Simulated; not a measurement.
**Monolayer Bi2Pd: images, spectra and barriers**

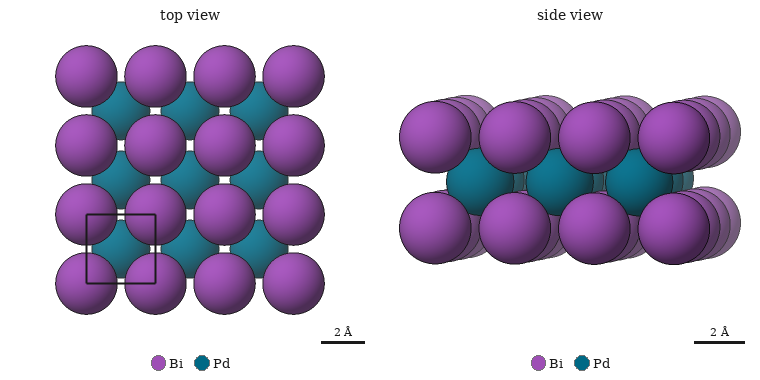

The relaxed structure from above and from the side.

All numbers here come from DFT PBE+D3(BJ), scalar-relativistic, plane waves, PAW. Cutoff 420 eV, 26 × 26 k-points, Gaussian smearing 0.05 eV, dipole correction. No spin polarisation. Spin–orbit coupling is left out; with Bi it can shift levels and gaps. The run couldn't confirm all of its levels under its output density. The run warns that the functional's potential is rough in the thin density of the vacuum, where the tip is; weak contrasts and barriers may feel it.

Tersoff–Hamann simulation (s-wave tip); biases are sample biases. Bias windows are sharp sums over the levels of the k mesh.

The calculation's input:

```yaml
crystal:
  lattice:
    - [3.2682378518, 0.0, 0.0]
    - [0.0, 3.2682378518, 0.0]
    - [0.0, 0.0, 20.7041707899]
  atoms:
    - { symbol: Bi, position: [0.0, 0.0, 0.4105452996] }
    - { symbol: Pd, position: [0.5, 0.5, 0.5000000018] }
    - { symbol: Bi, position: [0.0, 0.0, 0.5894547004] }
basis:
  ecutwfc: 420.0
  fft_grid_basis: typed
kpoints:
  mp_grid: { grid: [26, 26, 1] }
hamiltonian:
  xc: pbe
  dispersion: d3bj
  pseudopotentials: { kind: paw }
scf:
  occupations: { method: gaussian, width: 0.05 }
output:
  forces: true
  eigenvalues: true
  band_densities:
    - { e_range: [-2.0, -1.0] }
    - { e_range: [-1.0, -0.5] }
    - { e_range: [-0.5, -0.25] }
    - { e_range: [-0.25, 0.0] }
    - { e_range: [0.0, 0.25] }
    - { e_range: [0.25, 0.5] }
    - { e_range: [0.5, 1.0] }
    - { e_range: [1.0, 1.5] }
  band_residual_tolerance: 1.0e-05
  write_potential: true
  elf: true
  write_density: true
  volumetric_format: npy
efield:
  axis: 3
  dipole_correction: true
  ramp_width: 0.04
checkpoint:
  read: start.run
  write: ck
  compress: false
  write_wavefunctions: false
  write_every: 100000
```

Launched as:

```sh
dft run input.yaml --threads 1 --pin off --max-ram 2211MiB --backend cpu --events-out ev --progress --plain --runs-dir out
```

This last single point, started from the relaxation's saved density, took 2.9 min on 1 thread of Arm Neoverse N1, on a shared host, peak memory 0.73 GiB.

### 1. One image

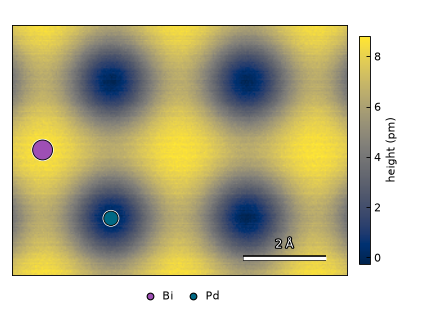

Constant-current image at a set point of 3.2 × 10⁻⁴ e/Å³ of this surface, sample bias +0.25 V. The atoms seen from above are drawn over one corner (deeper ones smaller). Noise was added to mimic a scan.

> Which atoms or sites appear bright, which dark, and how strong is the contrast?

The brightest spots lie over the top Bi atoms; the darkest points are over the sites above the Pd atoms 1.9 Å below the top plane. The corrugation is 9 pm at a mean tip height of 3.0 Å. So weak a contrast (9 pm) depends on the k-mesh and on the tip.

### 2. Approach curves

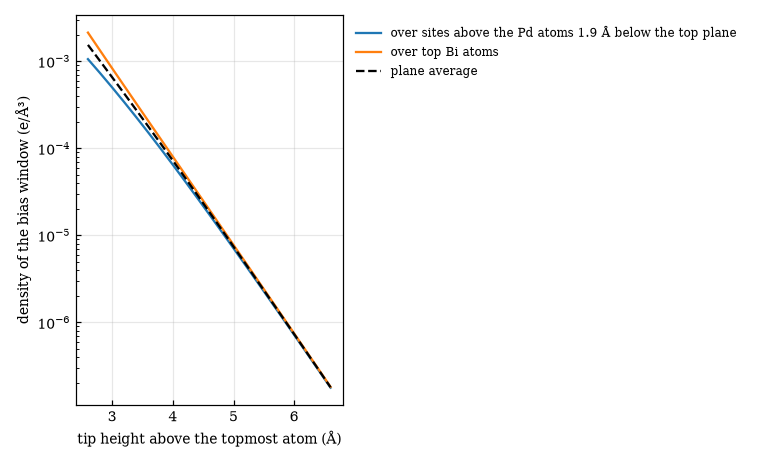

Approach curves over this surface at a sample bias of −2.00 V.

> Estimate the decay constant and the apparent barrier, and compare with the vacuum level, which the run puts 3.53 eV above zero bias.

Near 4 Å the plane average falls as exp(−2.24 z/Å), a factor of 9.4 per ångström, which gives an apparent barrier of 4.8 eV (0.952 eV Å² times the slope squared). The apparent barrier is above 3.53 eV. At 4 Å the 0.25 eV of states nearest the highest filled state carry 5 % of the density, so deeper states, or ones away from the zone centre, set the barrier.

### 3. Barrier map

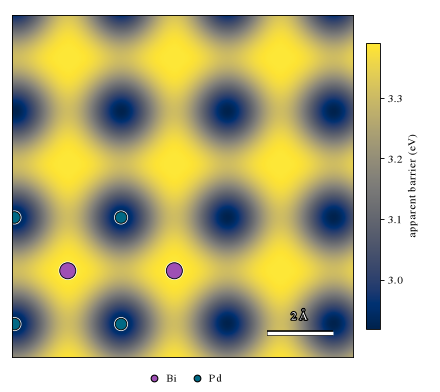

Map of the apparent barrier height, 0.952 eV Å² × (d ln I/dz)², 3.0 Å above this surface at +0.25 V; lighter colours are higher.

> Where is the apparent barrier highest and lowest, and over what range?

It is highest, 3.4 eV, over the top Bi atoms, and lowest, 2.9 eV, over the sites above the Pd atoms 1.9 Å below the top plane. The vacuum level lies 3.53 eV above zero bias.

### 4. Bias series

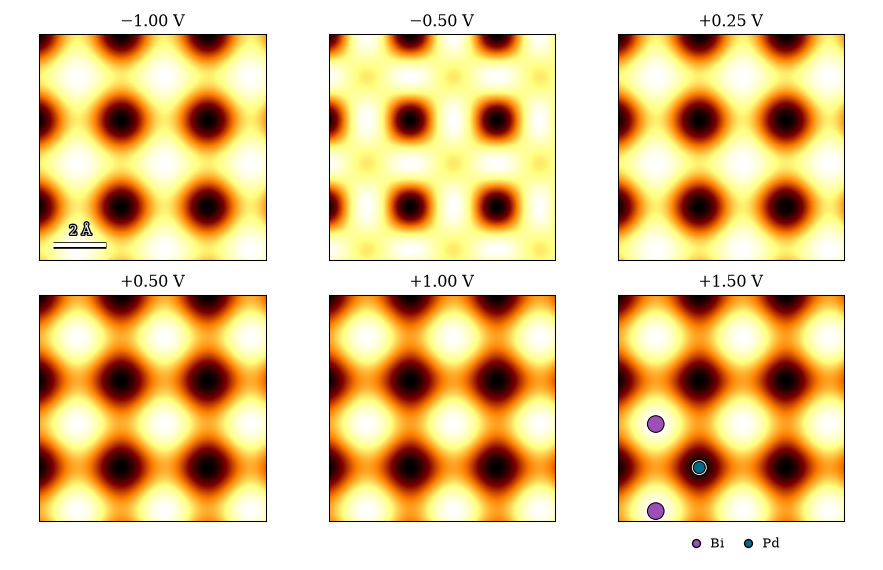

Constant-current images of this surface at 6 sample biases, each on its own colour scale; the last has the atoms seen from above drawn over one corner (deeper ones smaller).

> How do the images change with bias?

```
   bias  set point (e/Å³)  corrugation                                brightest over
−1.00 V        6.4 × 10⁻⁵        13 pm                                  top Bi atoms
−0.50 V        2.5 × 10⁻⁵        10 pm  points 1.6 Å to the side of the top Bi atoms
+0.25 V        1.2 × 10⁻⁴         5 pm                                  top Bi atoms
+0.50 V        2.3 × 10⁻⁴         9 pm                                  top Bi atoms
+1.00 V        4.7 × 10⁻⁴        20 pm                                  top Bi atoms
+1.50 V        6.5 × 10⁻⁴        29 pm                                  top Bi atoms
```

The sheet has states at the Fermi level, so this model gives a current down to small biases. Its work function (top face) is 3.53 eV.

The weakest contrasts here depend on the k mesh and on the tip.
